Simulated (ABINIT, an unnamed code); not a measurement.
## YbAs: heat capacity C_V against temperature, fitted and tested on a withheld row

System: YbAs, 1 Yb and 1 As in the cell, space group Fm-3m. Cell as run: a = 3.987, b = 3.987, c = 3.987 Å, angles 60.0, 60.0, 60.0°, 2 atoms.

Method: DFT PBEsol, scalar-relativistic, plane waves, PseudoDojo norm-conserving, 4f in core pseudopotentials (the lanthanide files made for PBE) (ABINIT 10.8.3). Settings shared by all rows: cutoff 38 Ha, 8×8×8 k-mesh, nonlocal form Legendre, Gaussian occupations, smearing width 0.01 Ha, 2×2×2 q-mesh, DOS mesh 14×14×14. The base run prints -0.83 GPa, mostly the error of a finite basis; the relaxation, with a smoothed and higher cutoff, had brought the cell to rest. These are harmonic frequencies at zero temperature: anharmonic shifts and linewidths and thermal expansion are left out. Spin-orbit coupling is left out, which can matter for the heavy elements here. The 4f electrons are frozen in the core as for a trivalent ion, in files made for PBE, so their moments and any magnetic order are left out. The cutoff lies under the value recommended for these files.

Harmonic thermodynamic functions per atom, summed over the density of states scaled to three modes an atom; melting is ignored.

The table, with one value held back:

```
temperature (K)  heat capacity C_V (J/mol-atom/K)
              0                              0.00
             50                              8.99
            100                             18.02
            200                             22.85
            300                             23.98
            400                                 ?
            500                             24.59
            600                             24.70
            700                             24.76
            800                             24.80
            900                             24.83
           1000                             24.85
```

**Question.** Fit the rows given and predict the heat capacity C_V at temperature = 400 K.

**Law.** At high temperature the harmonic heat capacity approaches 3R as C_V = 3R (1 − Θ²/20T² + b/T⁴), a parabola in 1/T², with Θ the second-moment Debye temperature. Only rows above 0.85 × 3R are used. In symbols, C_V = c0 + c1 w + c2 w², w = 10⁴/T², with heat capacity C_V in J/mol-atom/K.

**Fit.** Least squares on 8 rows gives c0 = 24.9395, c1 = -8.8344 and c2 = 1.9019.

| temperature (K) | w | computed | fit | computed − fit |
| --- | --- | --- | --- | --- |
| 200 | 0.25 | 22.85 | 22.850 | 0.000 |
| 300 | 0.11111 | 23.98 | 23.981 | -0.001 |
| 500 | 0.04 | 24.59 | 24.589 | 0.001 |
| 600 | 0.027778 | 24.70 | 24.696 | 0.004 |
| 700 | 0.020408 | 24.76 | 24.760 | 0.000 |
| 800 | 0.015625 | 24.80 | 24.802 | -0.002 |
| 900 | 0.012346 | 24.83 | 24.831 | -0.001 |
| 1000 | 0.01 | 24.85 | 24.851 | -0.001 |

The intercept, 24.94, stands against 3R = 24.94 J/(mol K). From the linear term, Θ = √(−20 × 10⁴ c1 / c0) = 266 K.

**Prediction.** At temperature = 400 K, w = 0.0625, so the law predicts 24.395 J/mol-atom/K. The computed value is 24.39 J/mol-atom/K, within one unit of its last digit of the prediction. The row lies between fitted rows, so this is an interpolation. The miss is of the size of the rounding of the printed values.

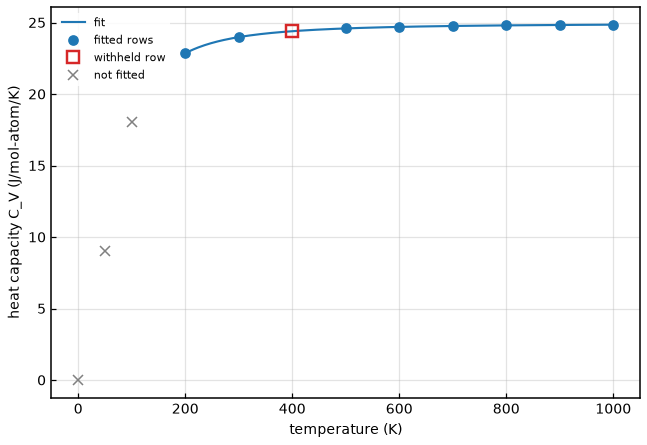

The rows, the fitted law and the withheld row.

Measured cost of this study's runs, whether or not they are used above (ABINIT, PBEsol, YbAs, 2 atoms, k-mesh 8×8×8, cutoff 38 Ha), on shared hosts:

| run | q-mesh | hardware | wall time |
| --- | --- | --- | --- |
| single point | – | 4 MPI ranks of AMD EPYC 7R43 (Zen 3) | 32 s |
| phonons by linear response | 2×2×2 | 4 MPI ranks of AMD EPYC 7R43 (Zen 3) | 27 min |
| phonon density of states | 2×2×2 | 1 thread of AMD EPYC 7R43 (Zen 3) | 0.95 s |

Each time is that of one step. Some steps read the files of earlier runs, which need not all be listed here.

[Host names and launcher messages were left out of these logs when they were recorded.]

[Logs are printed without paths, hosts, clocks, repeated set-up lines and the standing remarks that a program may print on its own settings, such as how far it seeks lower states.]

[Hosts, paths, dates, database ids (printed as entryN), source tags and the programs' standing remarks are cut or masked in the printed files.]
